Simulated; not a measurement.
# BCO (doublet): from Hartree-Fock to the top rungs at distance C1–B2 = 1.375 Å, cc-pVDZ

Aim: climb from Hartree-Fock through coupled cluster and multireference methods for BCO (doublet) at one geometry and basis, and see what each rung misses.

The runs use an electronic-structure code, Gaussian basis; cc-pVDZ, core rule «outside noble gas», up to 3 orbitals frozen.

The runs, in order: UHF; CCSD(T) on ROHF; CCSD(T) on UHF; BCCD(T) on ROHF; CISD; CCSDT(Q) on ROHF; CCSDT(Q) on UHF; CASSCF and MRCISD+Q, 3 electrons in 3 orbitals; CASSCF and NEVPT2, 3 electrons in 3 orbitals; CASSCF and NEVPT2, 11 electrons in 11 orbitals.

19 further runs of the same task are left out: 2 for a known fault of the program, 1 for a mislabelled method, 11 that didn't finish, 5 set aside as unsound or not needed.

## 1. The system

The geometry derives from a PBE0/def2-TZVP stationary point (not a proven minimum). One bond is set to the value named and the two fragments are kept rigid.

3 atoms, charge 0, spin multiplicity 2.

Atoms are counted from 1 here; the program's logs count them from 0.

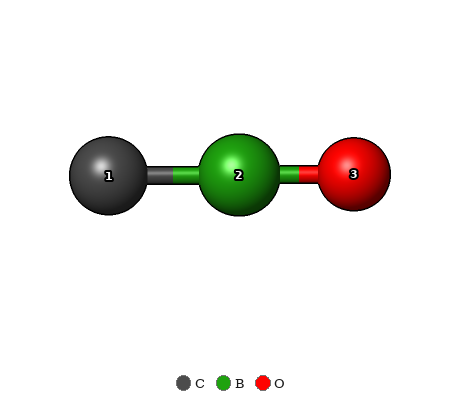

The geometry (carbon dark grey, boron green, oxygen red); atoms are numbered from 1 in the order of the file.

In the tables R marks a restricted open-shell determinant and U an unrestricted one; 'valence' is the active space of 11 electrons in 11 orbitals; 'pair' is the active space of 3 electrons in 3 orbitals; energies count from the table's Hartree-Fock row.

## 2. UHF

Input file in.yaml:

```yaml
crystal:
  periodic: [false, false, false]
  atoms:
    - {symbol: C, position_ang: [0.000000, 0.000000, 1.319300]}
    - {symbol: B, position_ang: [0.000000, 0.000000, -0.055700]}
    - {symbol: O, position_ang: [0.000000, 0.000000, -1.263600]}
basis:
  gaussian: {orbitals: cc-pVDZ}
magnetization: {spin_polarized: true, initial_magnetization: 1}
hamiltonian: {xc: hf}
output: {orbitals: {seedname: orbitals}}
```

The run is started by

```bash
$ dft run in.yaml --threads 1 --pin off --events-out ev --progress --plain --max-ram 2393MiB
```

The log of the run:

```text
Functional definition: HF
  name "HF"
  cite "Fock, Z. Phys. 61, 126 (1930) doi:10.1007/BF01340294"
  parent pbe
  exchange = exact_x
  correlation = 0
393 factors; integrals over basis functions are off by at most 1.3e-3 eV
mean field evaluation 1: about -3731.2567 eV, gradient 2.9e1 eV
mean field evaluation 2: about -3731.2592 eV, gradient 2.9e1 eV
mean field evaluation 4: about -3735.2344 eV, gradient 2.7e0 eV
mean field evaluation 8: about -3735.3257 eV, gradient 2.9e-3 eV
mean field evaluation 16: about -3735.7592 eV, gradient 1.6e-1 eV
mean field evaluation 32: about -3735.1674 eV, gradient 3.0e0 eV
mean field evaluation 64: about -3735.1273 eV, gradient 1.3e0 eV
mean field evaluation 96: about -3729.6670 eV, gradient 2.7e1 eV
mean field evaluation 128: about -3735.0709 eV, gradient 1.2e-5 eV
mean field evaluation 160: about -3731.2557 eV, gradient 2.9e1 eV
mean field evaluation 192: about -3726.1377 eV, gradient 1.3e1 eV
mean field -3735.76050282 eV, -137.2866662893 hartree, gradient 2.0e-5 eV, S^2 1.450583; 8 other end points of the search recorded, 0 dependent functions left out
reference -3735.76050282 eV, -137.2866662893 hartree; 10, 9 occupied and 32, 33 virtual orbitals, 393 factors
Total energy: -3735.76050282 eV, -137.2866662893 hartree
```

Run time: 0.84 s. Hardware: 1 thread of Intel Xeon Platinum 8488C, shared host.

From the report: ⟨S²⟩ of the determinant 1.451 (pure doublet: 0.75). The determinant is far from a pure spin state, so its energy mixes those of several spin states (harmless only where they are near-degenerate, as at dissociation).

## 3. CCSD(T) on ROHF

Edit in.yaml of step 2 so:

```diff
@@ -8,4 +8,4 @@
   gaussian: {orbitals: cc-pVDZ}
-magnetization: {spin_polarized: true, initial_magnetization: 1}
-hamiltonian: {xc: hf}
-output: {orbitals: {seedname: orbitals}}
+magnetization: {spin_polarized: false, initial_magnetization: 1}
+correlation: {method: ccsd_t, electrons: outside_noble_gas}
+output: {forces: true}
```

The command is unchanged.

The log of the run, shortened:

```text
Functional definition: HF
  name "HF"
  cite "Fock, Z. Phys. 61, 126 (1930) doi:10.1007/BF01340294"
  parent pbe
[...]
393 factors; integrals over basis functions are off by at most 1.3e-3 eV
[...]
mean field -3735.21443379 eV, -137.2665986226 hartree, gradient 1.6e-6 eV, S^2 0.750000; 6 other end points of the search recorded, 0 dependent functions left out
[...]
determinant -3735.21443379 eV, -137.2665986226 hartree, with singles and doubles -3744.96271708 eV, -137.6248414259 hartree
determinant -3733.53515042 eV, -137.2048860970 hartree, with singles and doubles -3743.15862926 eV, -137.5585424214 hartree
unrestricted determinant -3735.76050282 eV, -137.2866662893 hartree, S^2 1.4506
3 core orbitals not correlated: weight in the atoms' cores, before any rotation towards them, 1.000 or more for the frozen orbitals, at most 0.000 for the correlated occupied ones
reference -3735.21443379 eV, -137.2665986226 hartree; 7, 6 occupied and 32, 33 virtual orbitals, 393 factors
second order -9.06289600 eV of doubles, -0.06388795 eV of singles
cycle   1  -9.75088849 eV  change   -2.6e-3 eV  update   2.9e-3
[...]
cycle  13  -9.75363152 eV  change    8.5e-7 eV  update   4.7e-7
perturbative correction -0.38742640 eV, -0.0142376578 hartree
[...]
Total energy: -3745.35549171 eV, -137.6392756273 hartree
Atom 0 at     0.000000     0.000000     1.319300 Å, force    -0.000000     0.000000     7.928273 eV/Å
Atom 1 at     0.000000     0.000000    -0.055700 Å, force    -0.000000     0.000000    -5.996470 eV/Å
Atom 2 at     0.000000     0.000000    -1.263600 Å, force     0.000000     0.000000    -1.931803 eV/Å
Dipole moment:    -0.000000    -0.000000     0.058309 e Å
```

It took 4.9 s on 1 thread of Intel Xeon Platinum 8488C, shared host.

From the report: correlation -10.1411 eV; T1 0.035; largest double amplitude 0.10.

## 4. CCSD(T) on UHF

Edit in.yaml of step 3 so:

```diff
@@ -8,3 +8,3 @@
   gaussian: {orbitals: cc-pVDZ}
-magnetization: {spin_polarized: false, initial_magnetization: 1}
+magnetization: {spin_polarized: true, initial_magnetization: 1}
 correlation: {method: ccsd_t, electrons: outside_noble_gas}
```

Launched as before.

The log of the run, shortened:

```text
Functional definition: HF
  name "HF"
  cite "Fock, Z. Phys. 61, 126 (1930) doi:10.1007/BF01340294"
  parent pbe
[...]
393 factors; integrals over basis functions are off by at most 1.3e-3 eV
[...]
mean field -3735.76050282 eV, -137.2866662893 hartree, gradient 9.5e-6 eV, S^2 1.450583; 16 other end points of the search recorded, 0 dependent functions left out
determinant -3735.76050282 eV, -137.2866662893 hartree, with singles and doubles -3744.98336976 eV, -137.6256003978 hartree
determinant -3735.07092400 eV, -137.2613247351 hartree, with singles and doubles -3744.37962916 eV, -137.6034133401 hartree
determinant -3734.80140588 eV, -137.2514201268 hartree, with singles and doubles -3744.25954385 eV, -137.5990002860 hartree
determinant -3733.69202725 eV, -137.2106512142 hartree, with singles and doubles -3743.13180467 eV, -137.5575566357 hartree
[...]
3 core orbitals not correlated: weight in the atoms' cores, before any rotation towards them, 1.000 or more for the frozen orbitals, at most 0.000 for the correlated occupied ones
reference -3735.76050282 eV, -137.2866662893 hartree; 7, 6 occupied and 32, 33 virtual orbitals, 393 factors
second order -8.60487304 eV of doubles, -0.00000000 eV of singles
cycle   1  -9.25687007 eV  change    3.4e-7 eV  update   3.1e-6
[...]
cycle   6  -9.25686495 eV  change    3.7e-7 eV  update   5.5e-7
perturbative correction -0.40168746 eV, -0.0147617419 hartree
[...]
WARN: the results are in doubt because the forces break the atoms' symmetry
Total energy: -3745.41905523 eV, -137.6416115435 hartree
Atom 0 at     0.000000     0.000000     1.319300 Å, force     0.000000    -0.012310     6.759926 eV/Å
Atom 1 at     0.000000     0.000000    -0.055700 Å, force    -0.000000     0.026324    -4.910016 eV/Å
Atom 2 at     0.000000     0.000000    -1.263600 Å, force     0.000000    -0.014014    -1.849910 eV/Å
Dipole moment:    -0.000000     0.005269     0.278830 e Å
In doubt: the forces break the atoms' symmetry
```

It took 15 s on 1 thread of Intel Xeon Platinum 8488C, shared host.

From the report: ⟨S²⟩ of the determinant 1.451 (pure doublet: 0.75); correlation -9.6586 eV; T1 0.035; largest double amplitude 0.11. The determinant is far from a pure spin state, so its energy mixes those of several spin states (harmless only where they are near-degenerate, as at dissociation). The program marks this result as in doubt; its last lines say why.

## 5. BCCD(T) on ROHF

Edit in.yaml of step 4 so:

```diff
@@ -8,4 +8,3 @@
   gaussian: {orbitals: cc-pVDZ}
-magnetization: {spin_polarized: true, initial_magnetization: 1}
-correlation: {method: ccsd_t, electrons: outside_noble_gas}
-output: {forces: true}
+magnetization: {spin_polarized: false, initial_magnetization: 1}
+correlation: {method: bccd_t, electrons: outside_noble_gas}
```

Launched as before.

The log of the run, shortened:

```text
Functional definition: HF
  name "HF"
  cite "Fock, Z. Phys. 61, 126 (1930) doi:10.1007/BF01340294"
  parent pbe
[...]
393 factors; integrals over basis functions are off by at most 1.3e-3 eV
[...]
mean field -3735.21443379 eV, -137.2665986226 hartree, gradient 1.6e-6 eV, S^2 0.750000; 6 other end points of the search recorded, 0 dependent functions left out
[...]
determinant -3735.21443379 eV, -137.2665986226 hartree, with singles and doubles -3744.96271708 eV, -137.6248414259 hartree
determinant -3733.53515042 eV, -137.2048860970 hartree, with singles and doubles -3743.15862926 eV, -137.5585424214 hartree
unrestricted determinant -3735.76050282 eV, -137.2866662893 hartree, S^2 1.4506
3 core orbitals not correlated: weight in the atoms' cores, before any rotation towards them, 1.000 or more for the frozen orbitals, at most 0.000 for the correlated occupied ones
reference -3735.21443379 eV, -137.2665986226 hartree; 7, 6 occupied and 32, 33 virtual orbitals, 393 factors
second order -9.06289600 eV of doubles, -0.06388795 eV of singles
cycle   1  -9.67403761 eV  change    7.4e-2 eV  update   3.6e-2
[...]
cycle  12  -9.69448462 eV  change   -3.4e-6 eV  update   1.5e-5
perturbative correction -0.44545578 eV, -0.0163701980 hartree
Total energy: -3745.35437420 eV, -137.6392345593 hartree
```

Run time: 3.7 s. Hardware: 1 thread of Intel Xeon Platinum 8488C, shared host.

From the report: correlation -10.1399 eV; largest double amplitude 0.10.

## 6. CISD

Edit in.yaml of step 5 so:

```diff
@@ -9,2 +9,2 @@
 magnetization: {spin_polarized: false, initial_magnetization: 1}
-correlation: {method: bccd_t, electrons: outside_noble_gas}
+correlation: {active_space: {ras: {orbitals: [6, 1, 32], electrons: 13, max_holes: 2, max_particles: 2}, fixed_orbitals: true}}
```

Same command.

The log of the run:

```text
Functional definition: HF
  name "HF"
  cite "Fock, Z. Phys. 61, 126 (1930) doi:10.1007/BF01340294"
  parent pbe
  exchange = exact_x
  correlation = 0
393 factors; integrals over basis functions are off by at most 1.3e-3 eV
mean field evaluation 1: about -3731.1089 eV, gradient 4.0e1 eV
mean field evaluation 2: about -3731.1114 eV, gradient 4.0e1 eV
mean field evaluation 4: about -3735.0083 eV, gradient 5.9e0 eV
mean field evaluation 8: about -3735.2139 eV, gradient 1.8e-1 eV
mean field evaluation 16: about -3735.2144 eV, gradient 1.8e-2 eV
mean field evaluation 32: about -3735.1953 eV, gradient 5.7e-1 eV
mean field evaluation 64: about -3735.2119 eV, gradient 4.4e-1 eV
mean field -3735.21443379 eV, -137.2665986226 hartree, gradient 1.6e-6 eV, S^2 0.750000; 6 other end points of the search recorded, 0 dependent functions left out
reference -3735.21443379 eV, -137.2665986226 hartree; 10, 9 occupied and 32, 33 virtual orbitals, 393 factors
state -3744.03290687 eV, -137.5906715308 hartree
Total energy: -3744.03290687 eV, -137.5906715308 hartree
```

It took 3.7 s on 1 thread of Intel Xeon Platinum 8488C, shared host.

From the report: 25,939 determinants.

## 7. CCSDT(Q) on ROHF

Edit in.yaml of step 6 so:

```diff
@@ -9,2 +9,2 @@
 magnetization: {spin_polarized: false, initial_magnetization: 1}
-correlation: {active_space: {ras: {orbitals: [6, 1, 32], electrons: 13, max_holes: 2, max_particles: 2}, fixed_orbitals: true}}
+correlation: {method: ccsdt_q, electrons: outside_noble_gas}
```

The command is unchanged.

The log of the run, shortened:

```text
Functional definition: HF
  name "HF"
  cite "Fock, Z. Phys. 61, 126 (1930) doi:10.1007/BF01340294"
  parent pbe
[...]
715 factors; integrals over basis functions are off by at most 1.8e-7 eV
[...]
mean field -3735.21447616 eV, -137.2666001795 hartree, gradient 1.6e-6 eV, S^2 0.750000; 7 other end points of the search recorded, 0 dependent functions left out
[...]
determinant -3735.21447616 eV, -137.2666001795 hartree, with singles and doubles -3744.96276324 eV, -137.6248431223 hartree
determinant -3733.53519349 eV, -137.2048876796 hartree, with singles and doubles -3743.15867940 eV, -137.5585442638 hartree
unrestricted determinant -3735.76054703 eV, -137.2866679139 hartree, S^2 1.4506
3 core orbitals not correlated: weight in the atoms' cores, before any rotation towards them, 1.000 or more for the frozen orbitals, at most 0.000 for the correlated occupied ones
reference -3735.21447616 eV, -137.2666001795 hartree; 7, 6 occupied and 32, 33 virtual orbitals, 715 factors
second order -9.06291838 eV of doubles, -0.06388800 eV of singles
cycle   1  -9.13846227 eV  change   -1.0e-2 eV  update   1.5e-1
[...]
cycle  24  -10.18340934 eV  change   -8.3e-7 eV  update   1.2e-6
perturbative correction -0.03432523 eV, -0.0012614288 hartree
Total energy: -3745.43221072 eV, -137.6420949988 hartree
```

Wall time 41 s (1 thread of Intel Xeon Platinum 8488C, shared host); peak memory 0.58 GiB.

From the report: correlation -10.2177 eV; T1 0.036; largest double amplitude 0.13.

(Continued in part 2 of 2.)
